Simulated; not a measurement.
# Charge state −1 of Na_W in Na2WO4 (Fd-3m), part 2 of 2

How does the lattice of Na2WO4 (Fd-3m) respond to Na_W at charge −1, and which states lie at the filling edge? The model is a cell of 56 host atoms with 1 W taken out and 1 Na put in.

Plane-wave PAW DFT, PBEsol; relaxation and single points of a defect supercell at fixed charge in a uniform background.

So far: Starting point; Relaxation, PBEsol.

In doubt: warnings of the run leave room for a lower electronic state (step 2), so energies may not be the lowest and differences between runs may mislead.

### 2. Relaxation, PBEsol (continued)

Level of this step: plane-wave PAW DFT, PBEsol; relaxation of all atoms of a defect supercell at fixed charge in a uniform background.

Step by step:

| step | energy less that of the first step (eV) | largest force component (eV/Å) |
| --- | --- | --- |
| 1 | 0.0000 | 4.7443 |
| 2 | -3.1012 | 2.4299 |
| 3 | -4.5110 | 0.7681 |
| 4 | -4.7558 | 0.0493 |
| 5 | -4.7581 | 0.0231 |
| 6 | -4.7590 | 0.0057 |

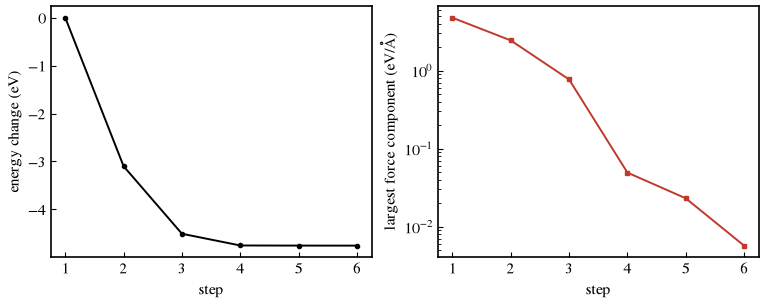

Energy and largest force along the relaxation.

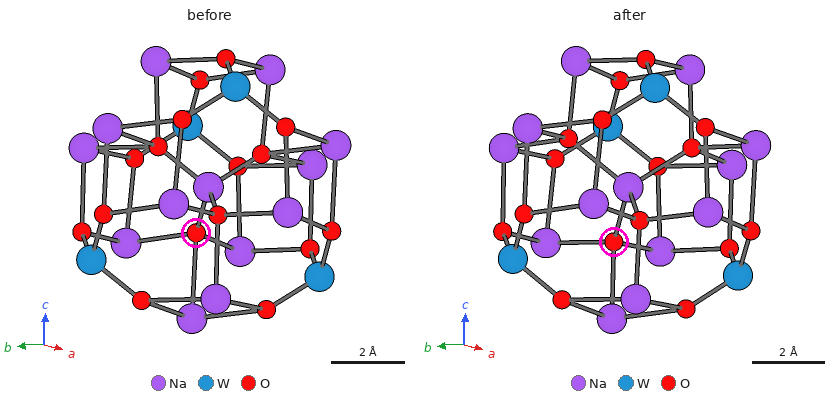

Before and after: the atoms that start within 5 Å of the centre. O52, which moves most, is ringed if it is among them.

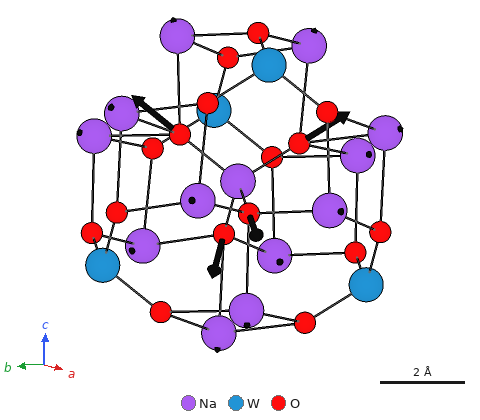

Displacements in the relaxation from the typed sites near the centre, exaggerated, the mean shift taken out; the longest in the cell stands for 0.37 Å.

The atoms that moved most (Å, from the sites as typed, ahead of the random displacement, the mean shift of all atoms taken out):

| atom | dx | dy | dz | length |
| --- | --- | --- | --- | --- |
| O52 | 0.216 | 0.215 | -0.216 | 0.374 |
| O53 | -0.215 | -0.216 | -0.213 | 0.372 |
| O42 | -0.215 | 0.211 | 0.214 | 0.370 |
| O47 | 0.210 | -0.213 | 0.212 | 0.367 |
| Na16 | 0.009 | 0.008 | -0.037 | 0.039 |
| Na5 | -0.008 | -0.037 | -0.007 | 0.039 |
| Na8 | 0.036 | 0.009 | -0.008 | 0.038 |
| Na14 | -0.036 | 0.007 | 0.009 | 0.038 |

The largest force component ends at 0.0057 eV/Å, within the tolerance of 0.02 eV/Å. The energy fell by 4.76 eV, counted from the randomly displaced start.

Neighbours of Na24 at the end:

| atom | distance (Å) |
| --- | --- |
| O52 | 2.157 |
| O47 | 2.158 |
| O42 | 2.158 |
| O53 | 2.159 |
| O38 | 3.756 |
| O26 | 3.759 |
| O39 | 3.759 |
| O34 | 3.760 |
| O32 | 3.761 |
| O31 | 3.761 |
| O28 | 3.761 |
| O35 | 3.764 |
| O36 | 3.764 |
| O37 | 3.765 |
| O29 | 3.767 |
| O25 | 3.768 |

### 3. Single point

The relaxed structure is kept and the sampling changed to a 2×2×2 shifted mesh. This run also reports how far each state near the gap is spread.

The sampling is now a 2×2×2 shifted mesh.

Input file qm1.point/input.yaml:

```yaml
crystal:
  checkpoint: "../qm1.relax_smeared.run"
  host: checkpoint
total_charge: -1
basis:
  ecutwfc: 420
  xc_grid: 2
hamiltonian:
  xc: pbesol
kpoints:
  mp_grid: { grid: [2, 2, 2], shift: [0.5, 0.5, 0.5] }
scf:
  occupations: { method: fermi_dirac, width: 0.01 }
  max_iter: 100
output:
  forces: true
  eigenvalues: true
  charged_corrections:
    epsilon: 2.87
    static_epsilon: 6.09
    defect_position: [0.5, 0.5, 0.5]
  eigenstates: { localisation: true }
  populations: true
  band_densities: [{ bands: [v1, v1] }, { bands: [c1, c1] }]
  write_density: true
  write_potential: true
  volumetric_format: npy
  elf: true
checkpoint:
  read: "../qm1.relax_smeared.run"
  write: "../qm1.point.run"
  compress: false
  write_wavefunctions: false
  write_every: 100000
```

Command:

```sh
> dft run input.yaml --threads 4 --pin off --max-ram 7536MiB --backend cpu --events-out ev --progress --plain --runs-dir out
```

Numbers of over 12 decimals in the logs are rounded to 6 here.

The log of the run:

```text
[...]
crystal.checkpoint: the structure is that of <dir>, a `relax` run, at its step 6: its result, under pbesol at a charge of -1 e; 56 atoms read, 0 with a starting moment; crystal.structure_sha256 for this input is
[...]
Crystal: 56 atoms, lattice volume = 755.835 Å³
Basis set: ecut = 420 eV, 14771 PW (Γ), exchange–correlation on 128×128×128 points (8 copies of the dense FFT grid, shifted against one another)
Bands: 278, of which v1, the nominal top of the filled ones, is band 222 counted from 1 (221 counted from 0)
Symmetry: 1 space group operations
[...]
k-points: 4 of 8 (time reversal used)
[...]
Stability of the state it starts from, as read at its close in the unpolarized treatment: not read negative (lowest Ritz value 1.0 of the free energy's curvature over one without interaction, by its minimisation under no symmetry)
[...]
SCF iter  76: F=-114850.212087 eV  HF=-114850.212087 eV  |F-HF|=1.32e-8  |Δ(HF+E_count)|=   2.49e-9  Δρ=2.74e-6  dr2=5.60e-8  ethr=2.25e-11  ⟨swp⟩=8.0  Hψ=5547  notcnv=0
SCF 1 converged in 76 iterations: F = -114850.212087 eV  dr2 = 5.60e-8
[...]
SCF converged after 76 iterations
Free energy (F): -114850.212087 eV
[...]
Internal energy: -114850.139447 eV  (E = F + TS)
E sigma→0 (E₀):  -114850.175767 eV
Entropy (-TS):   -0.072640 eV (-1.297 meV/atom)
Fermi energy:    4.705247 eV
[...]
--- Forces (eV/Å), atoms counted from 1 ---
  atom   1  Na     0.00101053    -0.00000361    -0.00155453
  atom   2  Na     0.00239190     0.00113401     0.00034637
  [... 21 atoms left out ...]
  atom  24  Na    -0.00483860    -0.00392457    -0.00362620
  [... 1 atom left out ...]
  atom  26  O      0.00491806     0.00170079     0.00030565
  [... 1 atom left out ...]
  atom  28  O      0.00159774     0.00170634     0.00016149
  [... 3 atoms left out ...]
  atom  32  O      0.00116767     0.00120130     0.00061272
  [... 5 atoms left out ...]
  atom  38  O     -0.00170712     0.00185183    -0.00194323
  atom  39  O      0.00212612    -0.00235984    -0.00347288
  [... 2 atoms left out ...]
  atom  42  O     -0.00122138     0.00381367     0.00185083
  [... 4 atoms left out ...]
  atom  47  O      0.00505237    -0.00334582     0.00370185
  [... 4 atoms left out ...]
  atom  52  O      0.00248426     0.00276795    -0.00183846
  atom  53  O      0.00245014     0.00296359     0.00122654
  [... 3 atoms left out ...]
  max |Σ_I F_I| component: 1.98e-4 eV/Å
--- Charged-cell corrections in eV (Makov–Payne, q = -1.000 e, ε = 2.870 of the electrons, 6.090 with the ions) ---
[...]
E_corr1          = +0.781392  (monopole, q²α_M/2εL)
  F Makov-Payne    = n/a  (the rows are of the electrons' constant alone; dft place-levels tells what screens the charge)
[...]
--- Band table (eV) ---
[...]
[... further k-points left out ...]
--- Löwdin populations: 56 sites ---
  site symbol       q [e]
     0     Na      8.2674
     1     Na      8.2647
  [... 21 atoms left out ...]
    23     Na      8.2727
  [... 1 atom left out ...]
    25      O      6.7301
  [... 1 atom left out ...]
    27      O      6.7302
  [... 3 atoms left out ...]
    31      O      6.7303
  [... 5 atoms left out ...]
    37      O      6.7301
    38      O      6.7302
  [... 2 atoms left out ...]
    41      O      6.7486
  [... 4 atoms left out ...]
    46      O      6.7484
  [... 4 atoms left out ...]
    51      O      6.7491
    52      O      6.7478
  [... 3 atoms left out ...]
  spilling = 0.004502 (of n_electrons = 444.000000)
--- Band densities, each state counted as filled ---
  window                                       electrons  max residual (eV)  cut levels
  bands: [v1, v1]                               2.000000             5.2e-9           4
  bands: [c1, c1]                               2.000000             5.2e-9           4
```

Elapsed: 3.9 min, on 4 threads of Arm Neoverse V1, shared host; peak memory 3.8 GiB; 15 min of CPU time.

Reading the cycles: dr2 is the Hartree energy of the density residual (eV), the measure of convergence; HF is the Harris–Foulkes estimate of the energy, which meets the free energy F at convergence.

Under PBEsol at a 2×2×2 shifted mesh the largest force component on this structure is 0.02 eV/Å.

States next to the filling edge at the first k-point, on the run's own zero (eigenstates.tsv). The participation number counts the atoms that a state is spread over, of 56; bands count from 0.

| spin | band | energy (eV) | occupation | participation | largest share on | share |
| --- | --- | --- | --- | --- | --- | --- |
| both | 218 | 4.690 | 1.65 | 3.8 | O52 | 0.41 |
| both | 219 | 4.690 | 1.65 | 3.8 | O42 | 0.38 |
| both | 220 | 4.699 | 1.28 | 4.2 | O53 | 0.41 |
| both | 221 | 4.702 | 1.15 | 3.6 | O53 | 0.45 |
| both | 222 | 4.702 | 1.14 | 3.5 | O53 | 0.45 |
| both | 223 | 4.703 | 1.12 | 3.9 | O52 | 0.31 |
| both | 224 | 9.085 | 0.00 | 15.2 | W22 | 0.14 |
| both | 225 | 9.085 | 0.00 | 15.2 | W23 | 0.18 |
| both | 226 | 9.106 | 0.00 | 15.9 | W18 | 0.12 |
| both | 227 | 9.137 | 0.00 | 12.3 | W19 | 0.17 |
| both | 228 | 9.137 | 0.00 | 12.3 | W17 | 0.22 |

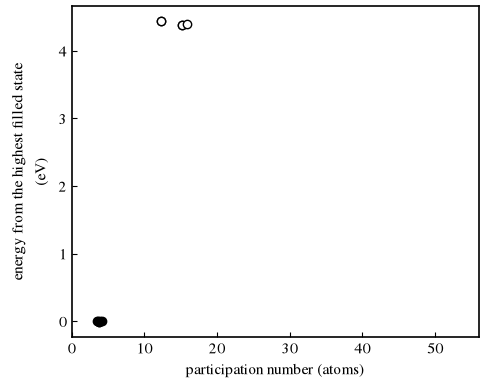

States next to the filling edge at the first k-point: energy against spread. Filled marks are occupied, open marks empty.

Löwdin populations of the atoms near the centre, and their excess over far atoms of the same element, which can also hold differences between inequivalent host sites (the log counts sites from 0):

| atom | distance from the centre (Å) | electrons | excess |
| --- | --- | --- | --- |
| Na24 | 0.00 | 8.273 | 0.007 |
| O52 | 2.15 | 6.749 | 0.013 |
| O47 | 2.16 | 6.748 | 0.013 |
| O42 | 2.16 | 6.749 | 0.013 |
| O53 | 2.16 | 6.748 | 0.012 |
| O38 | 3.75 | 6.730 | -0.006 |
| O39 | 3.76 | 6.730 | -0.005 |
| O26 | 3.76 | 6.730 | -0.006 |

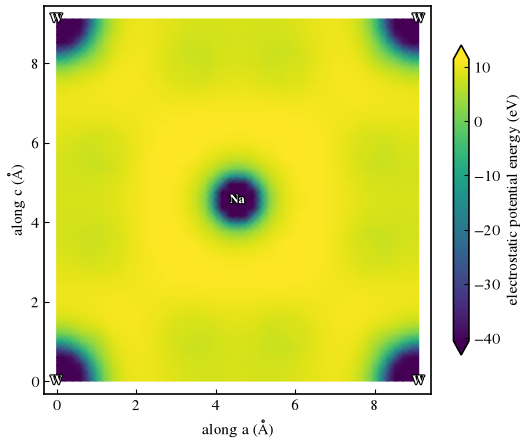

Electrostatic potential energy in the ac plane at fractional y = 0.500, through the centre, with atoms of W and Na within 0.45 Å of it. With pseudopotentials it is smooth inside the atoms' cores, unlike the true potential.

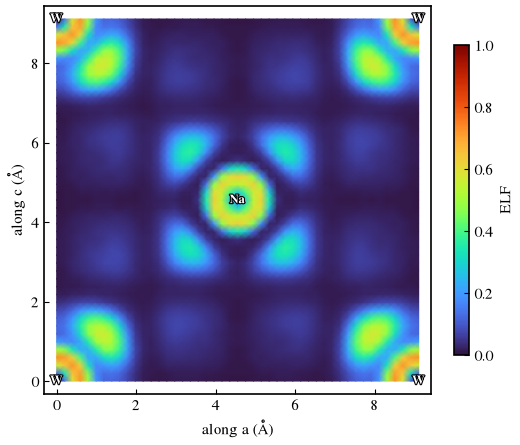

ELF in the ac plane at fractional y = 0.500, through the centre, with atoms of W and Na within 0.45 Å of it. It is the smooth field of the valence electrons, not physical close to the nuclei.

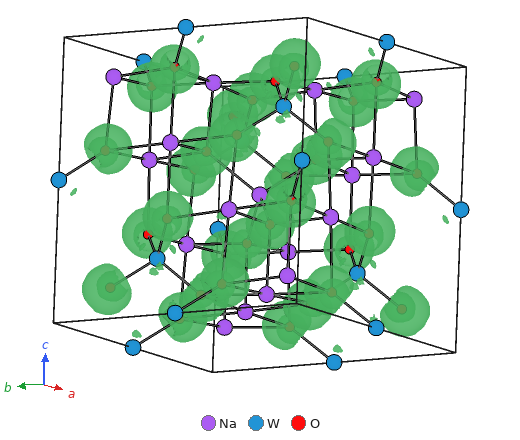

Surface of ELF = 0.79.

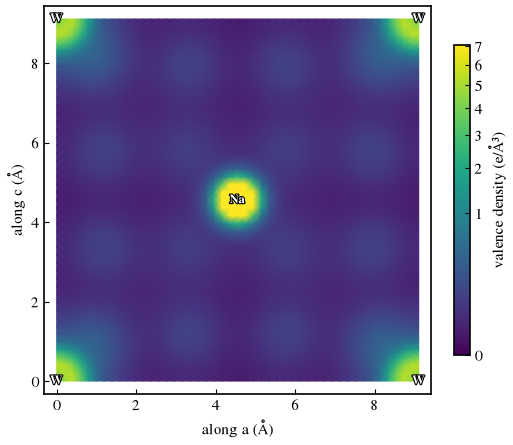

Valence density in the ac plane at fractional y = 0.500, through the centre, with atoms of W and Na within 0.45 Å of it. It is the smooth field of the valence electrons, not physical close to the nuclei. The colour scale is stretched toward low values.

### 4. Results

```
charge                                                                 : −1
total moment                                                           : none, the run has no spin polarisation
energy over the lowest state of this charge, uncorrected               : 1.58 eV
energy gained in the first finished relaxation of this state as set up : 4.76 eV, from the randomly displaced start
largest displacement from the ideal sites                              : 0.37 Å
neighbours of Na24                                                     : O 2.16, O 2.16, O 2.16, O 2.16, O 3.76, O 3.76, O 3.76, O 3.76, O 3.76, O 3.76, O 3.76, O 3.76, O 3.76, O 3.77 Å
move of Na24 off its site                                              : 0.00 Å
states at the filling edge                                             : filled in part
```

What this shows: At charge −1 the cell relaxes by 4.76 eV from its start (a figure that depends in part on that start) in its first finished relaxation; after the last one (PBEsol) atoms stand up to 0.37 Å from the ideal sites. Another run of this charge, with another spin or start, lies 1.58 eV lower under PBEsol at a 2×2×2 shifted mesh, so this is not the ground state. The energy fell by 4.759 eV from the randomly displaced start; against the sites as typed, O52 ends farthest off, by 0.37 Å, once the mean shift is taken out. Under PBEsol at a 2×2×2 shifted mesh, some levels at the filling edge are filled in part, under a smearing of 0.01 eV. Fixed occupations did not converge here, and a width of 0.01 eV did. Limits: PBEsol makes the gap too small and tends to spread out bound carriers; spin–orbit coupling, which can matter with heavy atoms, is left out.

[Logs are printed without paths, hosts, clocks, repeated set-up lines and the standing remarks that a program may print on its own settings, such as how far it seeks lower states.]

[Hosts, paths, dates, database ids (printed as entryN), source tags and the programs' standing remarks are cut or masked in the printed files.]

[A defect's name tells the site on which it was built; relaxed atoms can leave that site.]

[For some hosts the program warned that the k-mesh of the response run may be too coarse for force constants and the static dielectric constant; such warnings are not shown here.]
